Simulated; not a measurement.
Geometry relaxation of Si₃C₃N (part 1 of 4)

Si₃C₃N (slab, 7 atoms in the cell), computed with DFT PBE, scalar-relativistic, plane waves, PAW, PAW set soft_1, spin-polarised.

The structure derives from an entry of the Crystallography Open Database. The input holds or restrains some coordinates. Forces given for the steps count only the free coordinates. Figures and captions count atoms from 1; the log counts them from 0 in places.

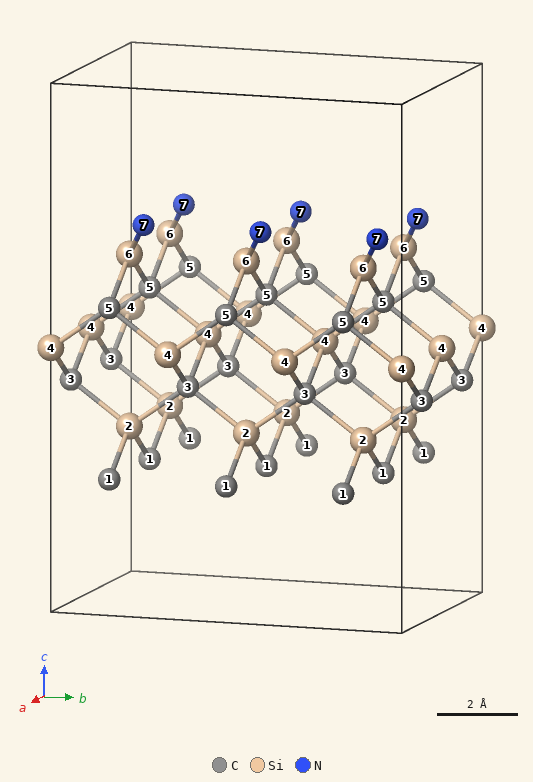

The starting structure (ball-and-stick view of the 2 × 3 repeat of the cell, with the vacuum cut short, seen slightly off an axis; atoms are numbered from 1 in the order of the input). An atom can appear more than once, as a periodic image. Near neighbours in the periodic cell (some may lie outside the picture): C has 2 Si at 1.90 Å; Si has 4 C at 1.88 to 1.90 Å; C has 4 Si at 1.88 to 1.91 Å; Si has 2 C at 1.91 Å and 1 N at 1.70 Å; N has 1 Si at 1.70 Å.

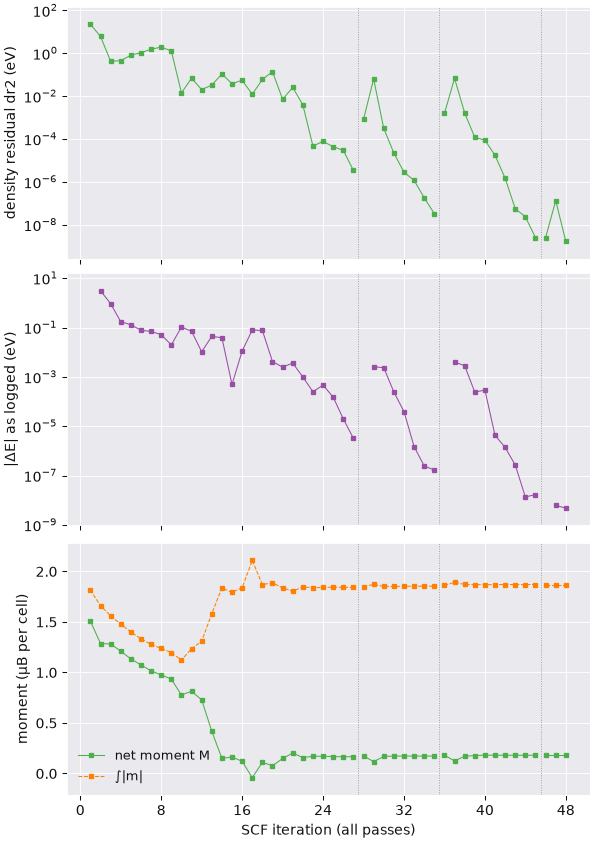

Convergence of the self-consistent field: density residual dr2, size of the energy change and magnetic moment against the SCF iteration. The dotted lines part the SCF passes of the relaxation: geometry steps, rejected trials and re-solves on a re-selected basis. The passes take 27, 8, 10 and 3 iterations. The net moment goes from 1.5 to 0.2 μB per cell.

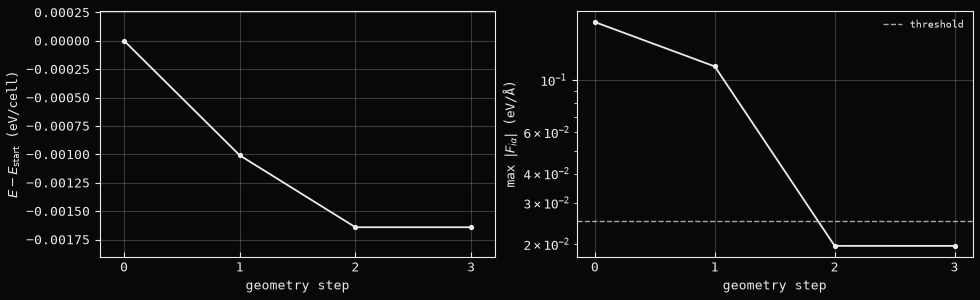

Progress of the restrained relaxation, step by step (the first geometry is step 0 here and step 1 in the log).

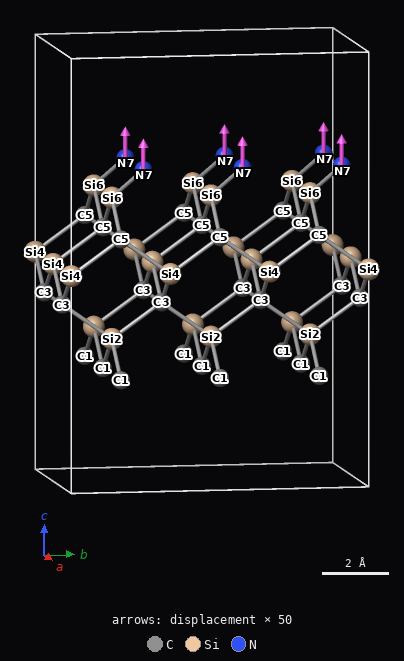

The starting structure with the displacements as pink arrows, magnified 50 times (ball-and-stick view of the 2 × 3 repeat of the cell, with the vacuum cut short, seen slightly off an axis). The atom that moves furthest is N7 (0.020 Å). C and Si stay in place. The cell doesn't change. Among the contacts that change: Si6–N7 1.704 → 1.716 Å. The energy falls by 1.6 meV per cell of the calculation in 3 geometry steps. The largest force component goes from 0.18 to 0.02 eV/Å. (Atoms are counted from 1 in the order of the input.)

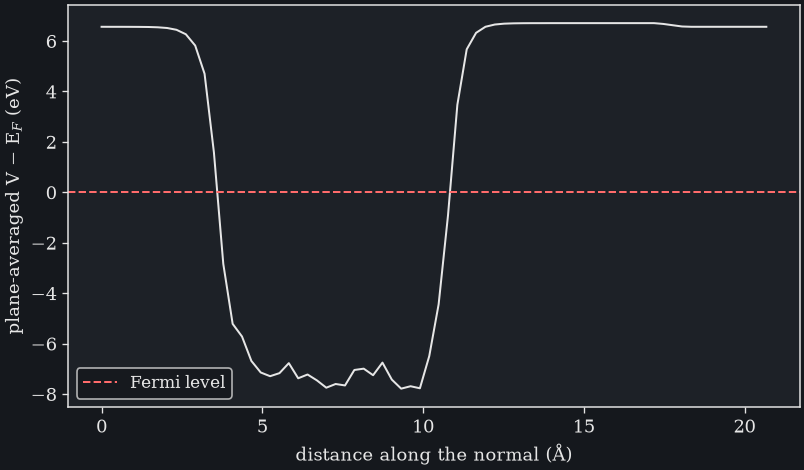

Plane average of the electrostatic potential energy of an electron across the cell, from the Fermi level. The vacuum level lies 6.71 eV above the Fermi level on the upper side and 6.56 eV on the lower.

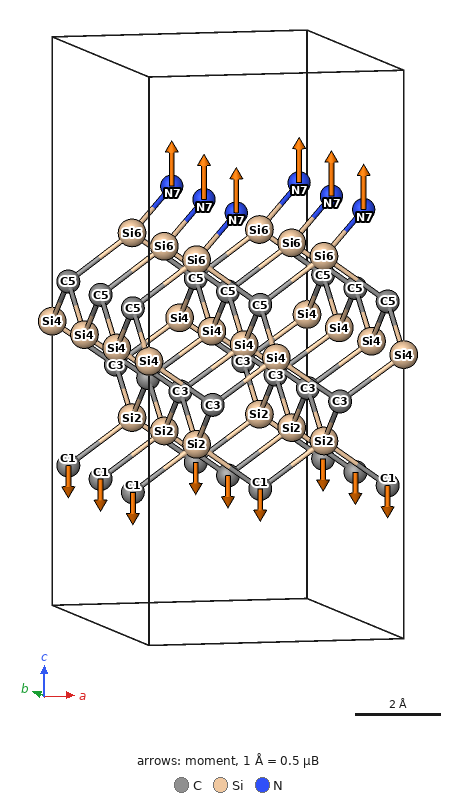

Magnetic moments of the sites as orange arrows (ball-and-stick view of the 2 × 3 repeat of the cell, with the vacuum cut short, seen slightly off an axis; atoms are numbered from 1 in the order of the input); small moments hardly show. The run is collinear, so the axis drawn is arbitrary. Site moments: N7 (0.55 μB); C1 (−0.39 μB); C5 (0.08 μB). They are counted near the atoms and needn't add up to the moment of the cell.

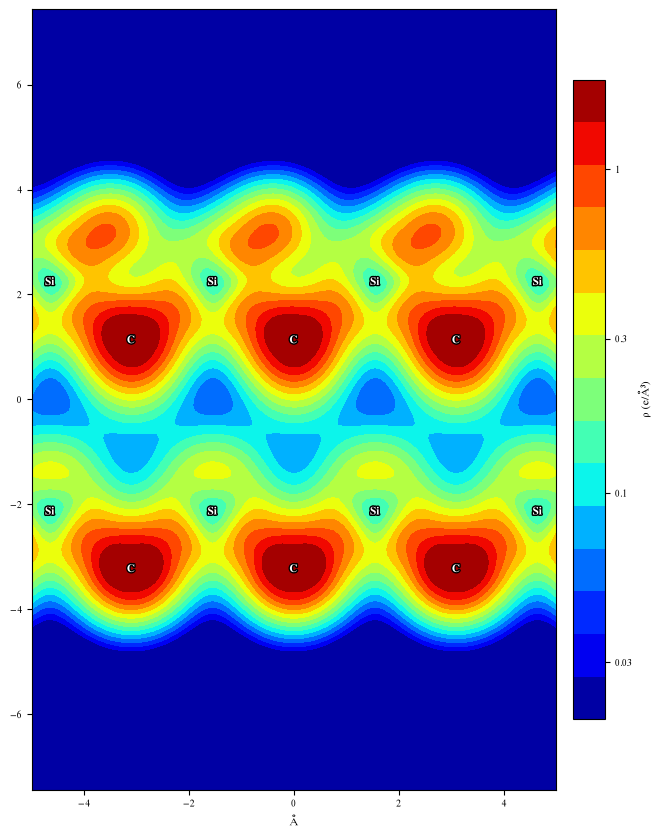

Valence charge density (pseudo) on the (010) plane of the calculation cell, a cut from vacuum to vacuum. Si–C (1.90 Å): ρ at the midpoint is about 0.89 e/Å³. The density dies away to nearly zero in the vacuum. The fields are those of the smooth PAW valence density.

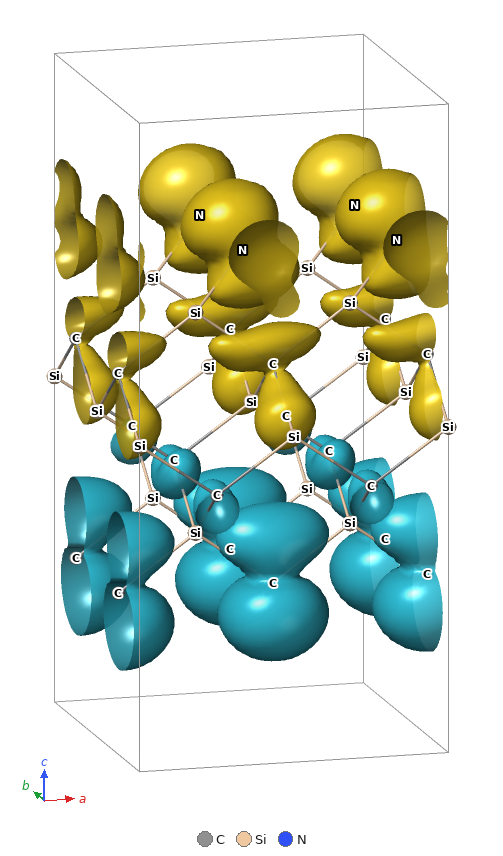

Isosurfaces of the spin density at +0.02 (yellow) and −0.02 e/Å³ (cyan), seen slightly off an axis. Sticks mark near contacts. The spin density sits on C: −0.4 μB; N: +0.5 μB in one cell of 7 atoms: ferrimagnetic. The cell of the calculation (7 atoms) carries 0.2 μB net.

The input and output of the run follow.

### Input file
```yaml
crystal:
  lattice:
    - [3.0967390168, 0.0, 0.0]
    - [0.0, 3.0967390168, 0.0]
    - [0.0, 0.0, 20.9699134593]
  atoms:
    - { symbol: C, position: [0.0, 0.5, 0.1907494758] }
    - { symbol: Si, position: [0.5, 0.5, 0.2429605916] }
    - { symbol: C, position: [0.5, 0.0, 0.2951717073] }
    - { symbol: Si, position: [0.0, 0.0, 0.34619224] }
    - { symbol: C, position: [0.0, 0.5, 0.3986724502] }
    - { symbol: Si, position: [0.5, 0.5, 0.4515952571] }
    - { symbol: "N", position: [0.875, 0.75, 0.4982431411], spin: 3.0 }
basis:
  ecutwfc: 420
kpoints:
  mp_grid: { grid: [9, 9, 1] }
hamiltonian:
  xc: pbe
  pseudopotentials: { kind: paw, paw: { folder: soft_1 } }
scf:
  occupations: { method: gaussian, width: 0.05 }
output:
  forces: true
  eigenvalues: true
  populations: true
  write_density: true
  write_potential: true
  elf: true
  volumetric_format: npy
magnetization:
  spin_polarized: true
relax:
  adjacent_minimum: "off"
  f_tol: 0.025
  max_steps: 16
  constraints: [{ sites: [0, 1, 2, 3, 4, 5] }, { sites: [6], fix: xy }]
efield:
  axis: 3
  dipole_correction: true
  ramp_width: 0.04
```

Command:
```bash
dft run input.yaml --threads 1 --pin off --max-ram 3072MiB --backend cpu --events-out ev --progress --plain --runs-dir out
```

### What the program printed
```
Engine: dft, x86_64-unknown-linux-gnu
Pseudopotentials: kind: paw
Pseudopotential: C, paw, valence charge 4, recommended cutoff 420 eV (normal), [file]
Pseudopotential: Si, paw, valence charge 4, recommended cutoff 420 eV (normal), [file]
Pseudopotential: N, paw, valence charge 5, recommended cutoff 420 eV (normal), [file]
Functional definition: PBE
  parameter kappa = 0.804
  parameter beta = 0.06672455060314922
  exchange = pbe_x(kappa = kappa, mu = beta*pi^2/3)
  correlation = pbe_c(beta = beta)
Crystal: 7 atoms, lattice volume = 201.097 Å³
Basis set: ecut = 420 eV, 3975 PW (Γ), exchange–correlation on 48×48×288 points (8 copies of the dense FFT grid, shifted against one another)
Bands: 23, of which v1, the nominal top of the filled ones, is band 15 counted from 1 (14 counted from 0)
Symmetry: 1 space group operations
k-points: 41 of 81 (time reversal used)
Non-local potential: C, projectors of the file, l = 0: 2, l = 1: 2, l = 2: 1
Non-local potential: Si, projectors of the file, l = 0: 2, l = 1: 2, l = 2: 1
Non-local potential: N, projectors of the file, l = 0: 2, l = 1: 2, l = 2: 1
PAW form: soft (Blöchl's): semilocal exchange-correlation on the pseudo side does not see the compensation charge
PAW one-centre angular grid: C, 110 points (default); XC on 64 Gauss nodes
PAW one-centre angular grid: Si, 110 points (default); XC on 64 Gauss nodes
PAW one-centre angular grid: N, 110 points (default); XC on 64 Gauss nodes
Initial density: superposition of atomic densities (neutral atoms: chi_scale 0, normalization atom)
Starting moments: Σ|m| = 3 μB on 1 of 7 sites
Initial wavefunctions: pseudopotential atomic-orbital guess
Functional: x = pbe(κ = 0.804, μ = 0.2195149727645171), c = pbe(β = 0.06672455060314922)
```

Time and hardware: the PBE relaxation behind this (7 atoms in its input) took 2.6 min of wall time on one thread of Intel Xeon Platinum 8488C (Sapphire Rapids), with a peak memory of 0.68 GiB. The host was shared, so the time is rough. The program was a development build.
